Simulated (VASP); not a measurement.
# Run report: LuSb, geometry relaxation (part 1 of 2)

The run: geometry relaxation of LuSb (Fm-3m, 2 atoms in the cell). Method and program: Kohn-Sham DFT of a periodic cell, PBEsol, VASP PAW PBE potentials, recommended, no spin polarisation (VASP 6.6.1).

The structure derives from a Materials Project entry.

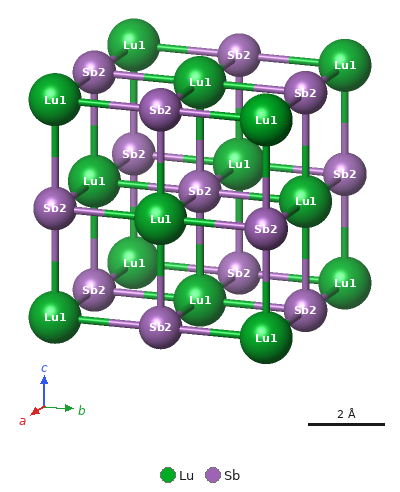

Fig. 1: The starting structure (ball-and-stick view of the cell 4 times as large as that of the calculation, set on its symmetry axes, seen slightly off an axis; atoms are numbered from 1 in the order of the input).

**INCAR**
```
SYSTEM = LuSb
PREC     = Accurate       ! precision mode
ENCUT    = 600            ! plane-wave cutoff, eV
EDIFF    = 1E-7           ! SCF threshold, eV
ISMEAR   = 1              ! smearing method
SIGMA    = 0.1            ! smearing width, eV
LREAL    = .FALSE.        ! projectors in reciprocal space
LASPH    = .TRUE.         ! aspherical terms in the spheres
NELM     = 80             ! most SCF steps
ALGO     = Normal         ! electronic algorithm
ISIF     = 3              ! what is computed and relaxed
LWAVE    = .FALSE.        ! write WAVECAR
LCHARG   = .FALSE.        ! write CHGCAR
GGA      = PS             ! functional
IBRION   = 2              ! ionic algorithm
NSW      = 90             ! ionic steps
EDIFFG   = -0.005         ! ionic threshold
KPAR     = 4
```

**KPOINTS**
```
Automatic mesh
0
G
  10 10 10
  0 0 0
```

**POSCAR**
```
LuSb                                    
1.0
   -0.0000000000      3.0018521411      3.0018521411
    3.0018521411      0.0000000000      3.0018521411
    3.0018521411      3.0018521411      0.0000000000
  Lu              Sb            
     1     1
Direct
     0.0000000000000000    1.0000000000000000    1.0000000000000000
     0.5000000000000000    0.5000000000000000    0.5000000000000000
```

Run on 4 threads of AMD EPYC (Zen 5), 176 GiB of memory available, shared host.

Launch command:
```bash
cat potpaw_PBE.64/Lu/POTCAR potpaw_PBE.64/Sb/POTCAR > POTCAR
mpirun -np 4 vasp_std > vasp.out
```

**OSZICAR**
```
N       E                     dE             d eps       ncg     rms          rms(c)
DAV:   1     0.162309615074E+03    0.16231E+03   -0.13287E+04  2129   0.516E+03
DAV:   2     0.245433281287E+01   -0.15986E+03   -0.15421E+03  1830   0.495E+02
DAV:   3    -0.110749090947E+02   -0.13529E+02   -0.13347E+02  1993   0.106E+02
DAV:   4    -0.118005300129E+02   -0.72562E+00   -0.71981E+00  3005   0.196E+01
DAV:   5    -0.118113263864E+02   -0.10796E-01   -0.10770E-01  2255   0.235E+00    0.599E+00
DAV:   6    -0.115835513153E+02    0.22778E+00   -0.67978E-01  2933   0.224E+01    0.325E+00
DAV:   7    -0.115531577074E+02    0.30394E-01   -0.21637E-01  2686   0.335E+00    0.106E+00
DAV:   8    -0.115512523579E+02    0.19053E-02   -0.22303E-02  2774   0.208E+00    0.177E-01
DAV:   9    -0.115513267331E+02   -0.74375E-04   -0.12942E-03  2649   0.528E-01    0.837E-02
DAV:  10    -0.115514132599E+02   -0.86527E-04   -0.41795E-04  2514   0.234E-01    0.399E-02
DAV:  11    -0.115513965664E+02    0.16694E-04   -0.66341E-05  2515   0.773E-02    0.108E-02
DAV:  12    -0.115513962552E+02    0.31115E-06   -0.87615E-06  2437   0.221E-02    0.432E-03
DAV:  13    -0.115513960070E+02    0.24821E-06   -0.69480E-07  2577   0.602E-03    0.172E-03
DAV:  14    -0.115513959428E+02    0.64235E-07   -0.43549E-08  1163   0.187E-03
   1 F= -.11551396E+02 E0= -.11551368E+02  d E =-.115514E+02
       N       E                     dE             d eps       ncg     rms          rms(c)
DAV:   1    -0.115528398681E+02   -0.14439E-02   -0.15562E-02  3044   0.160E+00    0.283E-01
DAV:   2    -0.115514608415E+02    0.13790E-02   -0.40059E-03  2830   0.122E+00    0.959E-02
DAV:   3    -0.115513207644E+02    0.14008E-03   -0.11682E-03  3129   0.183E-01    0.281E-02
DAV:   4    -0.115513578412E+02   -0.37077E-04   -0.10364E-04  3071   0.139E-01    0.183E-02
DAV:   5    -0.115513939330E+02   -0.36092E-04   -0.54276E-05  3530   0.451E-02    0.123E-02
DAV:   6    -0.115514003396E+02   -0.64067E-05   -0.64005E-06  2931   0.307E-02    0.453E-03
DAV:   7    -0.115514022603E+02   -0.19207E-05   -0.22510E-06  3263   0.163E-02    0.556E-04
DAV:   8    -0.115514023538E+02   -0.93443E-07   -0.11069E-07  1570   0.213E-03
   2 F= -.11551402E+02 E0= -.11551372E+02  d E =-.641099E-05
```

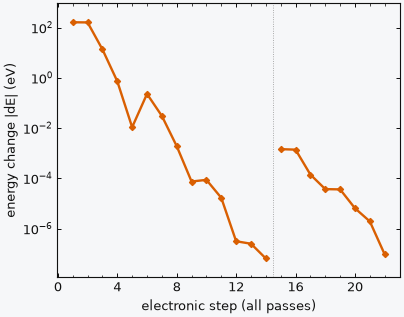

Fig. 2: Convergence of the self-consistent field: energy change |dE| against the electronic step. Each stretch between dotted lines is the SCF of one geometry step of a relaxation. The 2 ionic steps take 8 to 14 electronic steps each. The density is held fixed in the first few steps, and dE rises again when its update begins.

**Parts of OUTCAR**
```
SYSTEM = LuSb
   PREC = Accurate
   ENCUT = 600
   EDIFF = 1E-7
   ISMEAR = 1
   LREAL = .FALSE.
   LASPH = .TRUE.
   NELM = 80
   ISIF = 3
   GGA = PS
   IBRION = 2
   NSW = 90
   EDIFFG = -0.005

 ion  position               nearest neighbor table
   1  0.000  0.000  0.000-   2 3.00   2 3.00   2 3.00   2 3.00   2 3.00   2 3.00
   2  0.500  0.500  0.500-   1 3.00   1 3.00   1 3.00   1 3.00   1 3.00   1 3.00

  LATTYP: Found a face centered cubic cell.
 ALAT       =     6.0037042822

  Lattice vectors:

 A1 = (   0.0000000000,   3.0018521411,   3.0018521411)
 A2 = (   3.0018521411,   0.0000000000,   3.0018521411)
 A3 = (   3.0018521411,   3.0018521411,   0.0000000000)

Analysis of symmetry for initial positions (statically):
=====================================================================
 Subroutine PRICEL returns:
 Original cell was already a primitive cell.

 Routine SETGRP: Setting up the symmetry group for a
 face centered cubic supercell.

 Subroutine GETGRP returns: Found 48 space group operations
 (whereof 48 operations were pure point group operations)
 out of a pool of 48 trial point group operations.

The static configuration has the point symmetry O_h .

Analysis of symmetry for dynamics (positions and initial velocities):
=====================================================================
 Subroutine PRICEL returns:
 Original cell was already a primitive cell.

 Routine SETGRP: Setting up the symmetry group for a
 face centered cubic supercell.

 Subroutine GETGRP returns: Found 48 space group operations
 (whereof 48 operations were pure point group operations)
 out of a pool of 48 trial point group operations.

The dynamic configuration has the point symmetry O_h .

 Subroutine INISYM returns: Found 48 space group operations
 (whereof 48 operations are pure point group operations),
 and found     1 'primitive' translations

----------------------------------------------------------------------------------------

                                     Primitive cell

  volume of cell :      54.1001

  direct lattice vectors                    reciprocal lattice vectors
     0.000000000  3.001852141  3.001852141    -0.166563833  0.166563833  0.166563833
     3.001852141  0.000000000  3.001852141     0.166563833 -0.166563833  0.166563833
     3.001852141  3.001852141  0.000000000     0.166563833  0.166563833 -0.166563833

  length of vectors
     4.245260010  4.245260010  4.245260010     0.288497022  0.288497022  0.288497022

  position of ions in fractional coordinates (direct lattice)
     0.000000000  0.000000000  0.000000000
     0.500000000  0.500000000  0.500000000

  ion indices of the primitive-cell ions
   primitive index   ion index
                 1           1
                 2           2

----------------------------------------------------------------------------------------

 KPOINTS: Automatic mesh

Automatic generation of k-mesh.
 Grid dimensions read from file:
 generate k-points for:   10   10   10

 Generating k-lattice:

  Cartesian coordinates                     Fractional coordinates (reciprocal lattice)
    -0.016656383  0.016656383  0.016656383     0.100000000  0.000000000  0.000000000
     0.016656383 -0.016656383  0.016656383     0.000000000  0.100000000  0.000000000
     0.016656383  0.016656383 -0.016656383     0.000000000  0.000000000  0.100000000

  Length of vectors
     0.028849702  0.028849702  0.028849702

  Shift w.r.t. Gamma in fractional coordinates (k-lattice)
     0.000000000  0.000000000  0.000000000

 Subroutine IBZKPT returns following result:
 ===========================================

 Found     47 irreducible k-points:

 Following reciprocal coordinates:
            Coordinates               Weight
  0.000000  0.000000  0.000000      1.000000
  0.100000  0.000000  0.000000      8.000000
  0.200000  0.000000  0.000000      8.000000
  0.300000  0.000000  0.000000      8.000000
  0.400000  0.000000  0.000000      8.000000
  0.500000  0.000000  0.000000      4.000000
  0.100000  0.100000  0.000000      6.000000
  0.200000  0.100000  0.000000     24.000000
  0.300000  0.100000  0.000000     24.000000
  0.400000  0.100000  0.000000     24.000000
  0.500000  0.100000  0.000000     24.000000
 -0.400000  0.100000  0.000000     24.000000
 -0.300000  0.100000  0.000000     24.000000
 -0.200000  0.100000  0.000000     24.000000
 -0.100000  0.100000  0.000000     12.000000
  0.200000  0.200000  0.000000      6.000000
  0.300000  0.200000  0.000000     24.000000
  0.400000  0.200000  0.000000     24.000000
  0.500000  0.200000  0.000000     24.000000
 -0.400000  0.200000  0.000000     24.000000
 -0.300000  0.200000  0.000000     24.000000
 -0.200000  0.200000  0.000000     12.000000
  0.300000  0.300000  0.000000      6.000000
  0.400000  0.300000  0.000000     24.000000
 [... further k-points ...]
   k-points           NKPTS =     47   k-points in BZ     NKDIM =     47   number of bands    NBANDS=     19
   number of dos      NEDOS =    301   number of ions     NIONS =      2
   total plane-waves  NPLWV =  46656
   dimension x,y,z NGX =    36 NGY =   36 NGZ =   36
   dimension x,y,z NGXF=    72 NGYF=   72 NGZF=   72
   ions per type =               1   1
   NGX,Y,Z   is equivalent  to a cutoff of  14.10, 14.10, 14.10 a.u.
   NGXF,Y,Z  is equivalent  to a cutoff of  28.20, 28.20, 28.20 a.u.
 SYSTEM =  LuSb
   PREC   = accura    normal or accurate (medium, high low for compatibility)
   ISTART =      0    job   : 0-new  1-cont  2-samecut
   ICHARG =      2    charge: 1-file 2-atom 10-const
   ISPIN  =      1    spin polarized calculation?
   LNONCOLLINEAR =      F non collinear calculations
   LSORBIT =      F    spin-orbit coupling
   LASPH  =      T    aspherical Exc in radial PAW
   ENCUT  =  600.0 eV  44.10 Ry    6.64 a.u.   8.48  8.48  8.48*2*pi/ulx,y,z
   NELM   =     80;   NELMIN=  2; NELMDL= -5     # of ELM steps
   EDIFF  = 0.1E-06   stopping-criterion for ELM
   LREAL  =      F    real-space projection
   EDIFFG = -.5E-02   stopping-criterion for IOM
   NSW    =     90    number of steps for IOM
   IBRION =      2    ionic relax: 0-MD 1-quasi-New 2-CG
   NFREE  =      1    steps in history (QN), initial steepest desc. (CG)
   ISIF   =      3    stress and relaxation
   ISYM   =      2    0-nonsym 1-usesym 2-fastsym
   POTIM  = 0.5000    time-step for ionic-motion
   TEBEG  =    0.0;   TEEND  =   0.0 temperature during run
   PSTRESS=    0.0 pullay stress
   NELECT =      30.0000    total number of electrons
   NUPDOWN=      -1.0000    fix difference up-down
   EMIN   =  10.00;   EMAX   =-10.00  energy-range for DOS
   EFERMI =   0.00;   METHOD = LEGACY
   ISMEAR =     1;   SIGMA  =   0.10  broadening in eV -4-tet -1-fermi 0-gaus
   EFERMI_NEDOS =   21; number of points for ismear=-14 and -15
   IALGO  =     38    algorithm
   IMIX   =      4    mixing-type and parameters
     AMIX     =   0.40;   BMIX     =  1.00
     AMIX_MAG =   1.60;   BMIX_MAG =  1.00
  volume/ion in A,a.u.               =      27.05       182.54
  Fermi-wavevector in a.u.,A,eV,Ry     =   1.344980  2.541644 24.612562  1.808972
  Thomas-Fermi vector in A             =   2.472930
   LORBIT       =      0    0 simple, 1 ext, 2 COOP (PROOUT), +10 PAW based schemes
   GGA     = PS    functional components
   LHFCALC =     F    Hartree Fock is set to
   AEXX    =    0.0000 exact exchange contribution
   IVDW    =     0    specifies the selected vdW correction
   LEPSILON=     F    determine dielectric tensor
   LRPA    =     F    only Hartree local field effects (RPA)
 conjugate gradient relaxation of ions
 non-spin polarized calculation
 Methfessel and Paxton  Order N= 1 SIGMA  =   0.10
  energy-cutoff  :      600.00
  volume of cell :       54.10
 maximum number of plane-waves:      1832
 NGX is ok and might be reduce to    36
   NGX = 17   NGY = 17   NGZ = 17

--------------------------------------- Ionic step        1  -------------------------------------------
```

Time and hardware: the PBEsol cell relaxation behind this (2 atoms in its input) took 25 s of wall time on 4 MPI ranks of AMD EPYC 9R45 (Zen 5). The machine was shared, so the time is rough.
